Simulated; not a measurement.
**WHS$_{2}$: single-point calculation**

WHS$_{2}$ (slab, 4 atoms in the cell), computed with DFT, PBE, dispersion d3bj, plane waves, PAW, PAW set soft_1, spin-polarised.

The structure derives from an entry of the Crystallography Open Database. Some settings of this run were made unusual or wrong on purpose. Figures and captions count atoms from 1; the log counts them from 0 in places.

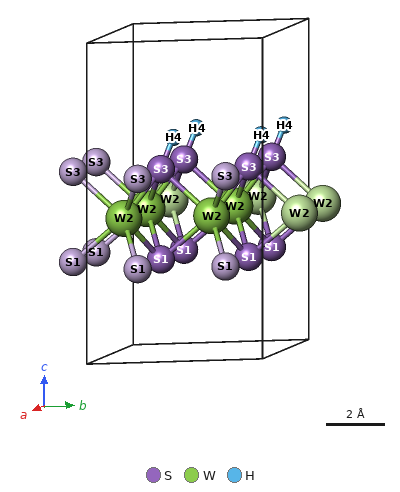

Figure 1. The input geometry (ball-and-stick view of the 2 × 2 repeat of the cell, with the vacuum cut short, seen slightly off an axis; neighbours outside the cell are drawn fainter; atoms are numbered from 1 in the order of the input). Near neighbours in the crystal (not all of them lie inside the picture): S has 3 W at 2.41 Å; W has 6 S at 2.41 Å; S has 1 H at 1.22 Å and 3 W at 2.41 Å; H has 1 S at 1.22 Å.

Input
```yaml
crystal:
  lattice:
    - [3.1595457183, 0.0, 0.0]
    - [-1.5797728592, 2.7362468565, 0.0]
    - [0.0, 0.0, 20.1521286713]
  atoms:
    - { symbol: S, position: [0.3333333333, 0.6666666667, 0.1984901975] }
    - { symbol: W, position: [0.6666666667, 0.3333333333, 0.2766985241] }
    - { symbol: S, position: [0.3333333333, 0.6666666667, 0.3549068581] }
    - { symbol: H, position: [1.2222222222, -0.2222222222, 0.4075067605], spin: 1.0 }
basis:
  ecutwfc: 420
kpoints:
  mp_grid: { grid: [9, 8, 2] }
hamiltonian:
  xc: pbe
  pseudopotentials: { kind: paw, paw: { folder: soft_1 } }
  dispersion: d3bj
scf:
  occupations: { method: gaussian, width: 0.05 }
  max_iter: 60
output:
  forces: true
  eigenvalues: true
magnetization:
  spin_polarized: true
efield:
  axis: 3
  dipole_correction: true
  ramp_width: 0.04
```

Run on 1 thread of Arm Neoverse V2, 24 GiB of memory available, shared host.

Launch command:
```bash
dft run input.yaml --threads 1 --pin off --max-ram 3072MiB --backend cpu --events-out ev --progress --plain --runs-dir out
```

Output
```
Warning: crystal.symmetry: narrowed to the stabiliser of the k-point mesh — unitary ops 2 → 1; excluded 1 operation that carries a point of the 9×8×2 mesh (shift [0, 0, 0]) off the mesh (the run samples exactly the mesh kpoints.mp_grid names, as under crystal.symmetry.detect: false, and its converged state has the mesh's symmetry, not the crystal's; ε∞, the Born charges and the force constants of a linear response (`dielectric:` by the response, `phonons.method: dfpt`) are averaged over those of the crystal's operations that the state keeps within a tolerance, where `mesh_tensors`, `unaveraged_element` or `gamma_mean_max_change_ev_ang2` stands beside them; a row that `dielectric.field_direction` solves alone is averaged likewise, with nothing beside; a Γ-centred mesh of equal divisions is mapped onto itself by every operation and keeps the whole group, as does a half-shifted one under kpoints.further_shifts: images)
Engine: dft, aarch64-unknown-linux-gnu
Pseudopotentials: kind: paw
Pseudopotential: S, paw, valence charge 6, recommended cutoff 420 eV (normal), [file]
Pseudopotential: W, paw, valence charge 14, recommended cutoff 420 eV (normal), [file]
Pseudopotential: H, paw, valence charge 1, recommended cutoff 420 eV (normal), [file]
Functional definition: PBE
  parameter kappa = 0.804
  parameter beta = 0.06672455060314922
  exchange = pbe_x(kappa = kappa, mu = beta*pi^2/3)
  correlation = pbe_c(beta = beta)
Crystal: 4 atoms, lattice volume = 174.221 Å³
Basis set: ecut = 420 eV, 3367 PW (Γ), exchange–correlation on 48×48×270 points (8 copies of the dense FFT grid, shifted against one another)
Bands: 18, of which v1, the nominal top of the filled ones, is band 14 counted from 1 (13 counted from 0)
Symmetry: 1 space group operations
k-points: 74 of 144 (time reversal used)
Non-local potential: S, projectors of the file, l = 0: 2, l = 1: 2, l = 2: 1
Non-local potential: W, projectors of the file, l = 0: 3, l = 1: 2, l = 2: 2, l = 3: 1
Non-local potential: H, projectors of the file, l = 0: 2, l = 1: 1
PAW form: soft (Blöchl's): semilocal exchange-correlation on the pseudo side does not see the compensation charge
PAW one-centre angular grid: S, 110 points (default); XC on 64 Gauss nodes
PAW one-centre angular grid: W, 590 points (default); XC on 64 Gauss nodes
PAW one-centre angular grid: H, 110 points (default); XC on 64 Gauss nodes
Initial density: superposition of atomic densities (neutral atoms: chi_scale 0, normalization atom)
Starting moments: Σ|m| = 1 μB on 1 of 4 sites
Initial wavefunctions: pseudopotential atomic-orbital guess
Functional: x = pbe(κ = 0.804, μ = 0.2195149727645171), c = pbe(β = 0.06672455060314922)
SCF iter   1: F=—  HF=-12206.935288 eV  |F-HF|=—  |Δ(HF+E_count)|=         —  Δρ=2.36e-2 (↑1.64e-2 ↓2.36e-2)  dr2=2.17e0  dr2_m=2.45e-1  M=0.353 μB ∫|m|=0.412 μB  β_m=0.30  ethr=3.10e-3  p=-0.000 e·Å  D=-6.79e-7 V/Å  ΔV_dip=0.00 eV  dr2_dipole=1.82e-1  V_vac-E_F(+/−)=5.06/5.06 eV  ⟨swp⟩=12.3  Hψ=22875  notcnv=0
efield: sawtooth ramp at fractional position 0.7830 (placed from the atoms, in the widest stretch of the axis that holds none; the zero of the levels goes with the place), width 0.0400; the density the first Hamiltonian is built on has a dipole p = -0.000 e·Å; the dipole correction subtracts the counter field D = -6.79e-7 V/Å, which shifts the + side's vacuum level by +0.00 eV against the − side's; the planar-averaged density in the ramp window peaks in size at 5.4e-7 e/Å³
preconditioner: auto → LDOS  [metal: Δε(μ)=0.030 eV  Ē_g=9.716 eV  σ=0.050 eV  W_gap=0.32  n_scr=12 (ndim 8)  ℏωp=12.3 eV  f_vac=0.635  D(μ)=1.37/eV (n_scr^D=6)]
spin=Collinear: LDOS preconditioning applied to the charge; magnetization (m = ρ↑ − ρ↓) channel mixes plain (no charge-response kernel on spin).
SCF iter   2: F=—  HF=-12206.888412 eV  |F-HF|=—  |Δ(HF+E_count)|=   4.69e-2  Δρ=1.80e-2 (↑1.08e-2 ↓1.80e-2)  dr2=8.13e-1  dr2_m=1.58e-1  M=0.270 μB ∫|m|=0.317 μB  β_m=0.30  ethr=3.10e-3  p=0.021 e·Å  D=2.15e-2 V/Å  ΔV_dip=-0.43 eV  dr2_dipole=7.40e-2  V_vac-E_F(+/−)=4.31/4.74 eV  ⟨swp⟩=2.7  Hψ=5721  notcnv=0  defer=46  κ⁻¹=1.0e0(r=1)
SCF iter   3: F=—  HF=-12206.846258 eV  |F-HF|=—  |Δ(HF+E_count)|=   4.22e-2  Δρ=1.07e-2 (↑6.11e-3 ↓1.07e-2)  dr2=7.66e-2  dr2_m=9.39e-2  M=0.235 μB ∫|m|=0.272 μB  β_m=0.30  ethr=3.01e-3  p=0.058 e·Å  D=6.04e-2 V/Å  ΔV_dip=-1.22 eV  dr2_dipole=4.55e-3  V_vac-E_F(+/−)=3.15/4.37 eV  ⟨swp⟩=2.9  Hψ=4914  notcnv=0  defer=46  κ⁻¹=1.8e-2(r=2)
SCF iter   4: F=—  HF=-12206.908601 eV  |F-HF|=—  |Δ(HF+E_count)|=   6.23e-2  Δρ=7.14e-3 (↑5.12e-3 ↓7.14e-3)  dr2=1.34e-2  dr2_m=5.79e-2  M=0.193 μB ∫|m|=0.223 μB  β_m=0.30  ethr=2.84e-4  p=0.078 e·Å  D=8.15e-2 V/Å  ΔV_dip=-1.64 eV  dr2_dipole=7.23e-4  V_vac-E_F(+/−)=2.77/4.41 eV  ⟨swp⟩=3.1  Hψ=5402  notcnv=0  defer=44  κ⁻¹=3.6e-3(r=3)
SCF iter   5: F=—  HF=-12206.951272 eV  |F-HF|=—  |Δ(HF+E_count)|=   4.27e-2  Δρ=5.65e-3 (↑3.78e-3 ↓5.65e-3)  dr2=1.21e-2  dr2_m=3.40e-2  M=0.170 μB ∫|m|=0.195 μB  β_m=0.30  ethr=4.96e-5  p=0.079 e·Å  D=8.23e-2 V/Å  ΔV_dip=-1.66 eV  dr2_dipole=1.14e-3  V_vac-E_F(+/−)=2.79/4.45 eV  ⟨swp⟩=2.0  Hψ=4804  notcnv=0  defer=46  κ⁻¹=3.0e-5(r=4)
SCF iter   6: F=—  HF=-12206.975626 eV  |F-HF|=—  |Δ(HF+E_count)|=   2.44e-2  Δρ=4.48e-3 (↑2.72e-3 ↓4.48e-3)  dr2=9.57e-3  dr2_m=1.97e-2  M=0.157 μB ∫|m|=0.177 μB  β_m=0.30  ethr=4.47e-5  p=0.078 e·Å  D=8.09e-2 V/Å  ΔV_dip=-1.63 eV  dr2_dipole=7.60e-4  V_vac-E_F(+/−)=2.82/4.45 eV  ⟨swp⟩=2.0  Hψ=3692  notcnv=0  defer=46  κ⁻¹=2.3e-5(r=5)
SCF iter   7: F=—  HF=-12206.989519 eV  |F-HF|=—  |Δ(HF+E_count)|=   1.39e-2  Δρ=2.79e-3 (↑2.66e-3 ↓2.79e-3)  dr2=3.17e-4  dr2_m=1.18e-2  M=0.141 μB ∫|m|=0.157 μB  β_m=0.61  ethr=3.55e-5  p=0.077 e·Å  D=8.01e-2 V/Å  ΔV_dip=-1.61 eV  dr2_dipole=2.46e-6  V_vac-E_F(+/−)=2.83/4.45 eV  ⟨swp⟩=1.8  Hψ=3733  notcnv=0  defer=46
Mixer restart at iter 7: flushing history
spin-set hold released at iteration 7 (site moments contracting): the magnetisation degrees of freedom join the quasi-Newton model from the next iteration; the mixer history was flushed
SCF iter   8: F=—  HF=-12207.003195 eV  |F-HF|=—  |Δ(HF+E_count)|=   1.37e-2  Δρ=1.59e-3 (↑1.40e-3 ↓1.59e-3)  dr2=2.68e-4  dr2_m=3.50e-3  M=0.106 μB ∫|m|=0.117 μB  β_m=0.48  ethr=1.18e-6  p=0.077 e·Å  D=8.02e-2 V/Å  ΔV_dip=-1.62 eV  dr2_dipole=2.13e-5  V_vac-E_F(+/−)=2.83/4.45 eV  ⟨swp⟩=3.1  Hψ=5619  notcnv=0  defer=46
density mixer auto → msr1: a metal under ldos (density of states about μ 0.84 of a free-electron gas's, 12 screened modes)
SCF iter   9: F=—  HF=-12207.009650 eV  |F-HF|=—  |Δ(HF+E_count)|=   6.46e-3  Δρ=4.00e-4 (↑3.94e-4 ↓4.00e-4)  dr2=1.50e-4  dr2_m=2.36e-4  M=0.052 μB ∫|m|=0.058 μB  β_m=0.74  ethr=9.93e-7  p=0.077 e·Å  D=8.02e-2 V/Å  ΔV_dip=-1.62 eV  dr2_dipole=1.97e-5  V_vac-E_F(+/−)=2.83/4.45 eV  ⟨swp⟩=3.5  Hψ=6249  notcnv=0  defer=46
SCF iter  10: F=—  HF=-12207.010362 eV  |F-HF|=—  |Δ(HF+E_count)|=   7.11e-4  Δρ=1.71e-4 (↑1.71e-4 ↓1.54e-4)  dr2=4.88e-5  dr2_m=3.44e-5  M=0.023 μB ∫|m|=0.025 μB  β_m=0.78  ethr=5.55e-7  p=0.077 e·Å  D=8.04e-2 V/Å  ΔV_dip=-1.62 eV  dr2_dipole=7.16e-6  V_vac-E_F(+/−)=2.83/4.45 eV  ⟨swp⟩=2.9  Hψ=6092  notcnv=0  defer=46
SCF iter  11: F=—  HF=-12207.010405 eV  |F-HF|=—  |Δ(HF+E_count)|=   4.29e-5  Δρ=6.60e-5 (↑6.60e-5 ↓6.32e-5)  dr2=6.98e-6  dr2_m=5.91e-6  M=0.008 μB ∫|m|=0.009 μB  β_m=0.89  ethr=1.81e-7  p=0.077 e·Å  D=8.03e-2 V/Å  ΔV_dip=-1.62 eV  dr2_dipole=1.31e-6  V_vac-E_F(+/−)=2.83/4.44 eV  ⟨swp⟩=2.6  Hψ=5212  notcnv=0  defer=50
SCF iter  12: F=—  HF=-12207.010420 eV  |F-HF|=—  |Δ(HF+E_count)|=   1.53e-5  Δρ=2.27e-5 (↑2.27e-5 ↓1.65e-5)  dr2=1.69e-6  dr2_m=4.40e-7  M=0.001 μB ∫|m|=0.002 μB  β_m=0.90  ethr=2.59e-8  p=0.077 e·Å  D=8.03e-2 V/Å  ΔV_dip=-1.62 eV  dr2_dipole=3.13e-7  V_vac-E_F(+/−)=2.83/4.44 eV  ⟨swp⟩=2.9  Hψ=5505  notcnv=0  defer=50
SCF iter  13: F=—  HF=-12207.010420 eV  |F-HF|=—  |Δ(HF+E_count)|=   6.46e-7  Δρ=6.28e-6 (↑5.29e-6 ↓6.28e-6)  dr2=3.62e-7  dr2_m=2.29e-8  M=-0.000 μB ∫|m|=0.000 μB  β_m=0.83  ethr=6.25e-9  p=0.077 e·Å  D=8.02e-2 V/Å  ΔV_dip=-1.62 eV  dr2_dipole=5.33e-8  V_vac-E_F(+/−)=2.83/4.44 eV  ⟨swp⟩=2.5  Hψ=4982  notcnv=0  defer=50
SCF iter  14: F=—  HF=-12207.010420 eV  |F-HF|=—  |Δ(HF+E_count)|=   1.01e-8  Δρ=2.23e-6 (↑1.59e-6 ↓2.23e-6)  dr2=9.67e-8  dr2_m=2.41e-9  M=-0.000 μB ∫|m|=0.000 μB  β_m=0.80  ethr=3.70e-10  p=0.077 e·Å  D=8.02e-2 V/Å  ΔV_dip=-1.62 eV  dr2_dipole=2.73e-8  V_vac-E_F(+/−)=2.83/4.44 eV  ⟨swp⟩=11.5  Hψ=15119  notcnv=0
SCF iter  15: F=—  HF=-12207.010420 eV  |F-HF|=—  |Δ(HF+E_count)|=   5.01e-9  Δρ=1.71e-6 (↑7.79e-7 ↓1.71e-6)  dr2=2.24e-8  dr2_m=1.55e-9  M=-0.000 μB ∫|m|=0.000 μB  β_m=0.82  ethr=3.58e-10  p=0.077 e·Å  D=8.01e-2 V/Å  ΔV_dip=-1.61 eV  dr2_dipole=7.37e-9  V_vac-E_F(+/−)=2.83/4.44 eV  ⟨swp⟩=5.7  Hψ=9585  notcnv=0
SCF iter  16: F=—  HF=-12207.010420 eV  |F-HF|=—  |Δ(HF+E_count)|=   1.12e-9  Δρ=7.18e-7 (↑6.05e-7 ↓7.18e-7)  dr2=4.25e-9  dr2_m=4.56e-10  M=-0.000 μB ∫|m|=0.000 μB  β_m=0.86  ethr=8.28e-11  p=0.077 e·Å  D=8.01e-2 V/Å  ΔV_dip=-1.61 eV  dr2_dipole=1.16e-9  V_vac-E_F(+/−)=2.83/4.44 eV  ⟨swp⟩=4.4  Hψ=8532  notcnv=0
SCF iter  17: F=—  HF=-12207.010420 eV  |F-HF|=—  |Δ(HF+E_count)|=   1.01e-9  Δρ=2.22e-7 (↑2.01e-7 ↓2.22e-7)  dr2=2.09e-10  dr2_m=4.26e-11  M=-0.000 μB ∫|m|=0.000 μB  β_m=0.93  ethr=1.57e-11  p=0.077 e·Å  D=8.01e-2 V/Å  ΔV_dip=-1.61 eV  dr2_dipole=9.27e-12  V_vac-E_F(+/−)=2.83/4.44 eV  ⟨swp⟩=3.3  Hψ=6605  notcnv=0
SCF iter  18: F=-12207.010420 eV  HF=-12207.010420 eV  |F-HF|=1.82e-11  |Δ(HF+E_count)|=  3.66e-10  Δρ=7.73e-8 (↑7.73e-8 ↓5.68e-8)  dr2=3.67e-11  dr2_m=2.96e-12  M=-0.000 μB ∫|m|=0.000 μB  ethr=1.00e-12  p=0.077 e·Å  D=8.01e-2 V/Å  ΔV_dip=-1.61 eV  dr2_dipole=1.19e-12  V_vac-E_F(+/−)=2.83/4.44 eV  ⟨swp⟩=2.1  Hψ=5156  notcnv=0
SCF 1 converged in 18 iterations: F = -12207.010420 eV  dr2 = 3.67e-11
  greatest PAW one-centre occupation: 0.999 electrons in one spin orbital (limit 2), on the W atom at site 1 (counted from 0), in its partial waves of l = 0
```

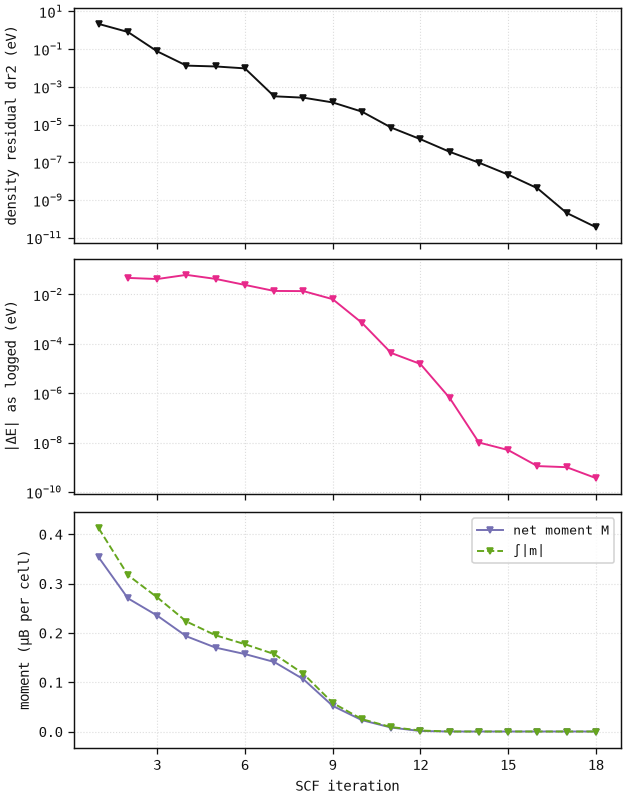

Figure 2. Convergence of the self-consistent field: density residual dr2, size of the energy change and magnetic moment against the SCF iteration. The residual falls at every step. The net moment goes from 0.4 to 0.0 μB per cell, and ∫|m| falls to zero.

```
WARN: the starting moments were not kept: the SCF closed with an absolute magnetisation of 6.9e-6 μB, where they sum to 1 μB in size (1 site). That is at most 0.1 of that sum. Measured as dr2_m measures the in/out step, that magnetisation stands 5.2e-12 eV from none, at or under the dr2_threshold of 1.0e-7 eV: it is no larger than a step whose dr2_m would equal this threshold. The system may hold no moment; this SCF shows only that its start led to no more than that. To try another start: raise the starting moments (crystal.atoms[].spin, magnetization.per_species, magnetization.initial_magnetization, or on a non-collinear deck that types none of these the spinor_matrix: blocks that start its atoms; where the total moment is fixed, keep their sum and leave initial_magnetization as it is; typed ones take the place of any that the run laid by itself, positive ones on a crystal's lanthanoids without a Hubbard term where scf.initial_density.shell_occupations: [] is typed) or, if the notice of its spin-set hold's release reads "site moments contracting" or "site moments show no strong build", lengthen the hold (scf.mixing.spin_hold: { on: { confirm: 4 } }). Each may lead to a state that holds a moment. A second SCF, from the converged charge density, with the starting moments and any scf.initial_density.shell_occupations laid on it anew, would have followed, and was not run: the deck does not ask for one (magnetization.retry_lost_moments is false, the default). To let it run, set magnetization.retry_lost_moments: true and run the deck again, where that key's refused combinations let it; where memory then withholds it, that run's warning says so.
SCF converged after 18 iterations
Magnetization: -0.0000 μB (13.5000 up, 13.5000 down)
Absolute magnetization: 0.0000 μB (∫|ρ↑−ρ↓|, with the PAW one-centre terms)
Spin contamination: 0.0000 ħ² per cell (⟨S²⟩ above its minimum at these occupations)
Per-site moments (μB) at R_I (Å): [(1.1178356572003627e-7, 0.9944206325825955), (-2.3521245574397633e-6, 0.9944206325825955), (-1.2024443134935006e-7, 0.5040828839750785), (-3.0404759406485057e-7, 0.5040828839750785)]
Free energy (F): -12207.010420 eV
Harris-Foulkes:  -12207.010420 eV  (|F-HF|=1.82e-11)
Internal energy: -12207.007388 eV  (E = F + TS)
E sigma→0 (E₀):  -12207.008904 eV
Entropy (-TS):   -0.003033 eV (-0.758 meV/atom)
Fermi energy:    1.545098 eV
Dipole field:    D = 0.080104 V/Å  (p = 0.077124 e·Å, saw-weighted, corrected)
Work function:   Φ+ = 2.8288 eV   Φ− = 4.4431 eV
Levels:          The Fermi level and band energies are counted from a zero that moves with the ramp; work functions are not
--- Per-component energies (eV) ---
  E_band       = -485.546646
  E_kinetic    = 655.606721
  E_local      = -16747.019247  (includes V_loc(G=0)·N_el)
  E_nonlocal   = 44.720055
  E_hartree    = 8077.004419
  E_xc         = -456.609134
  E_vxc        = -411.264153  (∫ρ·V_xc dr)
  E_paw        = -9795.808345  (= ΣΔE_a)
  E_vpaw       = -182.539232  (= ΣTr[D̂ρ^β])
  E_aug_tail   = -0.000965  (compensation charges beyond the density's cutoff)
  E_efield     = 0.003089  (sawtooth field / dipole correction)
  E_vefield    = 0.941302  (∫n·V_field dr)
  E_ewald      = 6016.125520
  E_disp       = -1.029499  (pairwise vdW)
  E_smearing   = -0.003033  (= −TS)
  E_closure    = -0.000000  (closes the sum)
  Σ components = -12207.010420   (vs F -12207.010420, Δ=0.00e0)
--- Forces (eV/Å), atoms counted from 1 ---
  atom   1  S      0.12463475    -0.08060502    -0.09031738
  atom   2  W      0.71076867    -0.39479802    -1.42147962
  atom   3  S      1.89388255    -1.09024926    -3.45693492
  atom   4  H     -2.72929539     1.56565521     4.96874504
  max |Σ_I F_I| component: 1.31e-5 eV/Å
--- Band table (eV; the first three rows and the last of 148) ---
  k-point 0 ↑: bands = ["-73.7198", "-38.0526", "-37.8646", "-37.7841", "-16.0097", "-13.7350", "-8.4441", "-4.3208", "-2.9383", "-2.9218", "-1.7274", "-1.7057", "-0.6249", "1.8406", "2.4678", "3.0686", "3.0867", "3.1940"]
  k-point 1 ↑: bands = ["-73.7198", "-38.0525", "-37.8646", "-37.7841", "-16.0097", "-13.7350", "-8.4441", "-4.3208", "-2.9383", "-2.9218", "-1.7274", "-1.7057", "-0.6249", "1.8406", "2.4679", "3.0686", "3.0867", "3.1941"]
  k-point 2 ↑: bands = ["-73.7171", "-38.0429", "-37.9115", "-37.8043", "-15.8124", "-13.5803", "-8.2819", "-4.2908", "-3.6262", "-2.8417", "-2.2711", "-1.9821", "-0.5388", "1.7513", "2.1768", "2.7607", "3.2598", "3.6652"]
  k-point 73 ↓: bands = ["-73.7026", "-38.1514", "-37.9931", "-37.9077", "-14.6462", "-12.5253", "-7.8470", "-6.0078", "-5.0778", "-4.0127", "-2.9881", "-2.3622", "-1.0504", "1.8380", "3.0466", "3.3451", "4.0163", "5.2742"]
```

Outcome

| quantity | value |
| --- | --- |
| outcome | converged |
| electrons treated | 27 |
| free energy | −12207.0104 eV |
| Fermi energy | 1.545 eV |
| gap on the k-point mesh | none (metallic) |
| net moment of the cell | 0.00 μB |
| integrated absolute moment | 0.00 μB |
| largest force (length of the vector) | 5.881 eV/Å |
| wall time | 65 s |
| peak memory | 0.63 GiB |

What went wrong

This input holds a deliberate fault: a mesh that breaks the symmetry (`kpoints.mp_grid.grid`). The mesh lacks the symmetry of the lattice, so spurious forces and shear stress can appear. The run converged all the same; its numbers are those of the faulty input and shouldn't be used. Warnings of the run: some starting moments were not kept; the k-point mesh lowers the symmetry that the run can use.
